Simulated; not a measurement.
# YCrO₄: spin-wave dispersion

YCrO₄, tetragonal, space group I4₁/amd (No. 141), with a = 7.112 Å and c = 6.251 Å. Magnons computed with PBE with a Hubbard term (U − J = 3.5 eV on Cr, a chosen value on which the result depends), from exchange couplings between the atomic moments.

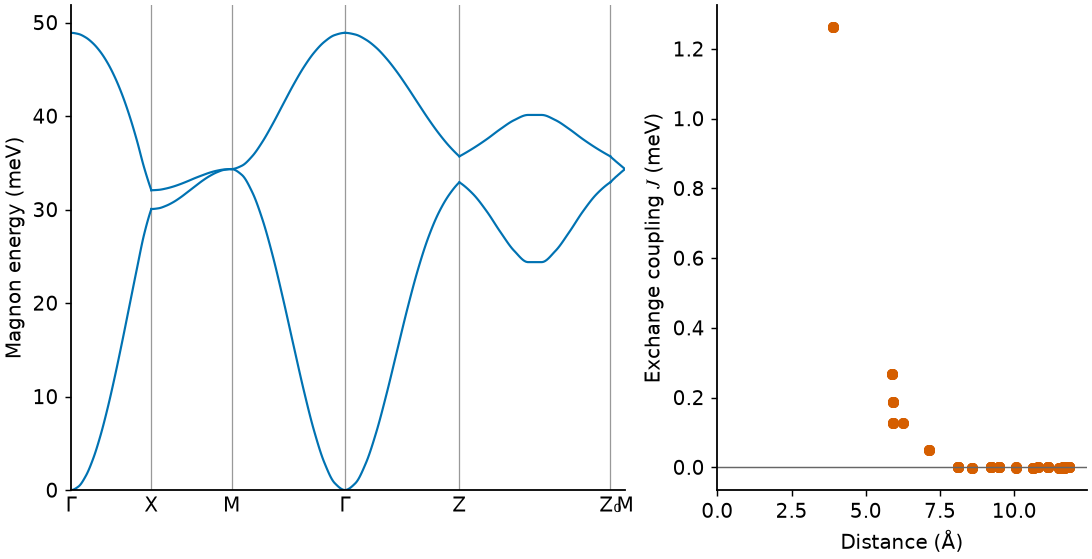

The order computed is ferromagnetic, with moments of 0.79 μB on Cr. Of the magnetic orders that were compared for this material it has the lowest energy; the real crystal may still order differently. Two branches, one for each magnetic atom of the cell, reach up to 48.9 meV, at Γ. From Γ towards X the lowest branch starts as the square of the wavevector, as it should in a ferromagnet; the stiffness in that direction is about 120 meV Å². The right-hand panel shows the strongest couplings. The largest, 1.3 meV between Cr atoms 3.88 Å apart, favours parallel moments. Energies are minus the sum of J e·e′ over all pairs, each counted twice, with unit vectors e. The energy of a magnon is set by couplings divided by the moment that turns. Here that is 1.0 μB an atom, more than the 0.8 μB inside the region counted as the atom: part of the spin density lies outside it. Spin–orbit coupling, which would open a small gap at Γ, is left out.

The run (SCF, exchange couplings and bands, from a saved state, PBE+U, spin-polarised, YCrO4, 12 atoms, k-mesh 6×6×6, cutoff 420 eV) took 11 min on 4 threads of Arm Neoverse V1, shared host. The earlier runs whose files it reads are not counted.
